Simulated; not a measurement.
# C2H5AlFNS: a spread of methods and bases, part 2 of 2

Gaussian basis; the settings change from run to run. The steps go on from the part before.

## (8) SPW92/def2-TZVPP

Set apart from the defaults: high accuracy.

File in.yaml:

```yaml
crystal:
  periodic: [false, false, false]
  atoms:
    - {symbol: C, position_ang: [-1.677997, 0.454863, -0.932167]}
    - {symbol: S, position_ang: [-1.137944, 0.473636, 0.788595]}
    - {symbol: C, position_ang: [0.324502, -0.534045, 0.708801]}
    - {symbol: F, position_ang: [-0.033371, -1.853068, 0.418007]}
    - {symbol: N, position_ang: [1.446664, -0.106279, -0.095940]}
    - {symbol: Al, position_ang: [1.993233, -0.069075, 1.550945]}
    - {symbol: H, position_ang: [-1.870559, -0.565679, -1.262441]}
    - {symbol: H, position_ang: [-0.944754, 0.932481, -1.585062]}
    - {symbol: H, position_ang: [-2.606150, 1.025108, -0.979389]}
    - {symbol: H, position_ang: [1.359337, 0.005806, -1.095018]}
    - {symbol: H, position_ang: [3.212540, 0.179151, 2.504270]}
basis:
  gaussian: {orbitals: def2-TZVPP}
hamiltonian: {xc: {name: SPW92}}
accuracy: high
```

On the command line:

```bash
> dft run in.yaml --threads 4 --pin off --events-out ev --progress --plain --max-ram 10444MiB
```

Log:

```text
Functional definition: SPW92
  name "SPW92"
  cite "Dirac, Proc. Camb. Phil. Soc. 26, 376 (1930) doi:10.1017/S0305004100016108"
  cite "Slater, Phys. Rev. 81, 385 (1951) doi:10.1103/PhysRev.81.385"
  cite "Perdew & Wang, Phys. Rev. B 45, 13244 (1992) doi:10.1103/PhysRevB.45.13244"
  exchange = slater_x
  correlation = pw_c
4866 factors; integrals over basis functions are off by at most 5.3e-8 eV
mean field evaluation 1: about -23661.8022 eV, gradient 9.7e1 eV
mean field evaluation 2: about -23523.1727 eV, gradient 2.1e2 eV
mean field evaluation 4: about -23679.7165 eV, gradient 3.1e1 eV
mean field evaluation 8: about -23681.9927 eV, gradient 4.6e-1 eV
mean field evaluation 16: about -23681.9837 eV, gradient 1.6e-3 eV
mean field -23681.98373102 eV, -870.2968498898 hartree, gradient 1.8e-8 eV, S^2 0.000000; 0 other end points of the search recorded, 0 dependent functions left out
reference -23681.98373511 eV, -870.2968500401 hartree; 31, 31 occupied and 247, 247 virtual orbitals, 4866 factors
Total energy: -23681.98373511 eV, -870.2968500401 hartree
```

Wall time 17 s (4 threads of Intel Xeon Platinum 8375C at 2.90GHz, shared host); peak memory 2.1 GiB.

## (9) PBEsol/def2-TZVP

Set apart from the defaults: coordinates scaled by 0.96, high accuracy.

File in.yaml:

```yaml
crystal:
  periodic: [false, false, false]
  atoms:
    - {symbol: C, position_ang: [-1.610877, 0.436668, -0.894880]}
    - {symbol: S, position_ang: [-1.092426, 0.454690, 0.757051]}
    - {symbol: C, position_ang: [0.311522, -0.512683, 0.680449]}
    - {symbol: F, position_ang: [-0.032036, -1.778945, 0.401287]}
    - {symbol: N, position_ang: [1.388797, -0.102028, -0.092103]}
    - {symbol: Al, position_ang: [1.913504, -0.066312, 1.488907]}
    - {symbol: H, position_ang: [-1.795737, -0.543052, -1.211943]}
    - {symbol: H, position_ang: [-0.906964, 0.895182, -1.521659]}
    - {symbol: H, position_ang: [-2.501904, 0.984104, -0.940213]}
    - {symbol: H, position_ang: [1.304963, 0.005573, -1.051217]}
    - {symbol: H, position_ang: [3.084039, 0.171985, 2.404099]}
basis:
  gaussian: {orbitals: def2-TZVP}
hamiltonian: {xc: {name: PBEsol}}
accuracy: high
```

The command is unchanged.

Log:

```text
Functional definition: PBEsol
  name "PBEsol"
  cite "Perdew et al., Phys. Rev. Lett. 100, 136406 (2008) doi:10.1103/PhysRevLett.100.136406"
  cite "Perdew, Burke & Ernzerhof, Phys. Rev. Lett. 77, 3865 (1996) doi:10.1103/PhysRevLett.77.3865"
  parent pbesol
  exchange = pbesol_x
  correlation = pbesol_c
4122 factors; integrals over basis functions are off by at most 6.6e-9 eV
mean field evaluation 1: about -23707.2213 eV, gradient 9.8e1 eV
mean field evaluation 2: about -23579.3939 eV, gradient 2.1e2 eV
mean field evaluation 4: about -23725.8043 eV, gradient 2.7e1 eV
mean field evaluation 8: about -23727.4984 eV, gradient 1.3e0 eV
mean field evaluation 16: about -23727.4871 eV, gradient 1.2e-3 eV
mean field -23727.48710182 eV, -871.9690679234 hartree, gradient 2.6e-8 eV, S^2 0.000000; 0 other end points of the search recorded, 0 dependent functions left out
reference -23727.48710599 eV, -871.9690680767 hartree; 31, 31 occupied and 197, 197 virtual orbitals, 4122 factors
Total energy: -23727.48710599 eV, -871.9690680767 hartree
```

Run time: 14 s. Hardware: 4 threads of Intel Xeon Platinum 8375C at 2.90GHz, shared host; peak memory 1.4 GiB.

## (10) LC-wPBE/cc-pVTZ

Options: unrestricted orbitals, high accuracy.

File in.yaml:

```yaml
crystal:
  periodic: [false, false, false]
  atoms:
    - {symbol: C, position_ang: [-1.677997, 0.454863, -0.932167]}
    - {symbol: S, position_ang: [-1.137944, 0.473636, 0.788595]}
    - {symbol: C, position_ang: [0.324502, -0.534045, 0.708801]}
    - {symbol: F, position_ang: [-0.033371, -1.853068, 0.418007]}
    - {symbol: N, position_ang: [1.446664, -0.106279, -0.095940]}
    - {symbol: Al, position_ang: [1.993233, -0.069075, 1.550945]}
    - {symbol: H, position_ang: [-1.870559, -0.565679, -1.262441]}
    - {symbol: H, position_ang: [-0.944754, 0.932481, -1.585062]}
    - {symbol: H, position_ang: [-2.606150, 1.025108, -0.979389]}
    - {symbol: H, position_ang: [1.359337, 0.005806, -1.095018]}
    - {symbol: H, position_ang: [3.212540, 0.179151, 2.504270]}
basis:
  gaussian: {orbitals: cc-pVTZ}
magnetization: {spin_polarized: true, initial_magnetization: 0}
hamiltonian: {xc: {name: LC-wPBE}}
accuracy: high
output: {forces: true}
```

Same command.

Log:

```text
Functional definition: LC-wPBE
  name "LC-wPBE"
  cite "Vydrov & Scuseria, J. Chem. Phys. 125, 234109 (2006) doi:10.1063/1.2409292"
  cite "Heyd & Scuseria, J. Chem. Phys. 120, 7274 (2004) doi:10.1063/1.1668634"
  cite "Ernzerhof & Perdew, J. Chem. Phys. 109, 3313 (1998) doi:10.1063/1.476928"
  cite "Perdew, Burke & Ernzerhof, Phys. Rev. Lett. 77, 3865 (1996) doi:10.1103/PhysRevLett.77.3865"
  parent pbe
  parameter omega = 0.4/bohr
  exchange = pbe_x_sr(omega) + exact_x_lr(omega)
  correlation = pbe_c
4616 factors; integrals over basis functions are off by at most 7.3e-9 eV
855 factors; integrals over basis functions are off by at most 2.2e-9 eV
mean field evaluation 1: about -23780.4323 eV, gradient 4.2e1 eV
mean field evaluation 2: about -23780.2596 eV, gradient 4.3e1 eV
mean field evaluation 4: about -23787.2446 eV, gradient 1.7e0 eV
mean field evaluation 8: about -23787.2576 eV, gradient 2.2e-1 eV
mean field evaluation 16: about -23787.2579 eV, gradient 2.0e-4 eV
mean field -23787.25791789 eV, -874.1656049000 hartree, gradient 4.9e-8 eV, S^2 0.000000; 0 other end points of the search recorded, 0 dependent functions left out
the calculation of the forces begins
reference -23787.25791789 eV, -874.1656049000 hartree; 31, 31 occupied and 227, 227 virtual orbitals, 4616 factors
Total energy: -23787.25791789 eV, -874.1656049000 hartree
Atom 0 at    -1.677997     0.454863    -0.932167 Å, force     0.014318     0.015506     0.074522 eV/Å
Atom 1 at    -1.137944     0.473636     0.788595 Å, force     0.017763    -0.045570    -0.207472 eV/Å
Atom 2 at     0.324502    -0.534045     0.708801 Å, force     0.152711     0.066442     0.199809 eV/Å
Atom 3 at    -0.033371    -1.853068     0.418007 Å, force    -0.016714     0.018375    -0.004177 eV/Å
Atom 4 at     1.446664    -0.106279    -0.095940 Å, force    -0.071021     0.063633    -0.172871 eV/Å
Atom 5 at     1.993233    -0.069075     1.550945 Å, force    -0.033087    -0.070276    -0.069522 eV/Å
Atom 6 at    -1.870559    -0.565679    -1.262441 Å, force     0.023348     0.072607     0.035877 eV/Å
Atom 7 at    -0.944754     0.932481    -1.585062 Å, force    -0.061260    -0.040753     0.064500 eV/Å
Atom 8 at    -2.606150     1.025108    -0.979389 Å, force     0.068112    -0.048735    -0.012888 eV/Å
Atom 9 at     1.359337     0.005806    -1.095018 Å, force     0.013913    -0.014164     0.116954 eV/Å
Atom 10 at     3.212540     0.179151     2.504270 Å, force    -0.108082    -0.017065    -0.024732 eV/Å
Dipole moment:     0.482729     0.275811    -0.042153 e Å
```

Wall time 38 s (4 threads of Intel Xeon Platinum 8375C at 2.90GHz, shared host); peak memory 2.4 GiB.

Largest force 0.260 eV/Å, dipole 2.68 D, ⟨S²⟩ 0.000.

## (11) All runs side by side

```
              level  charge  multiplicity              geometry  functions  energy (eV)     time
PBE0-DH/aug-pcseg-2       0             1               relaxed        399   -23781.856  2.5 min
  B97M-V/def2-TZVPD       0             1                shaken        285   -23791.101     78 s
        wPBEh/6-31G       1             2               relaxed         72   -23768.683     14 s
revPBE/x2c-TZVPPall       1             2               relaxed        278   -23830.058    9.5 s
r2SCAN50/def2-TZVPP      -1             2               relaxed        278   -23789.840     51 s
      LC-wPBE/6-31G       0             1  shaken, point charge         72   -23779.753    1.5 s
   SPW92/def2-TZVPP       0             1               relaxed        278   -23681.984     17 s
   PBEsol/def2-TZVP       0             1                scaled        228   -23727.487     14 s
    LC-wPBE/cc-pVTZ       0             1               relaxed        258   -23787.258     38 s
```

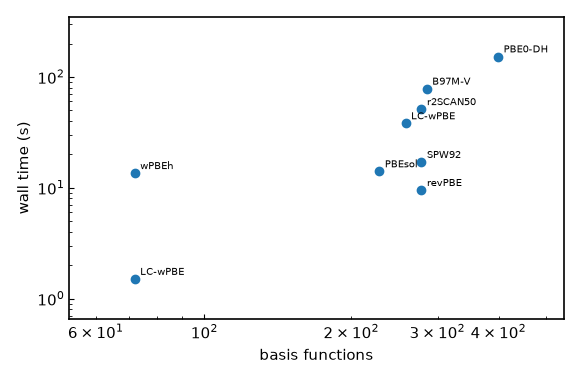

Wall time against the number of basis functions (shared host).

## (12) Outcome

The summary covers parts 1 to 2.

| quantity | value |
| --- | --- |
| runs | 9 |
| quickest | LC-wPBE/6-31G, 1.5 s |
| slowest | PBE0-DH/aug-pcseg-2, 2.5 min |
| spread of total energies, same state and geometry | 105.3 eV |
| dipole, same state and geometry | 2.68 to 2.69 D |

In words: Run time spans a factor of 102, from LC-wPBE/6-31G to PBE0-DH/aug-pcseg-2. The jobs differ in tasks and options as well as level. Total energies at one charge and spin differ by 105 eV between levels, so only differences within one level mean anything. At the PBE0-D4/def2-TZVP geometry and in the same state, runs without warnings or point charges leave forces up to 0.26 eV/Å (LC-wPBE/cc-pVTZ), against 1.9 eV/Å where the atoms were moved.
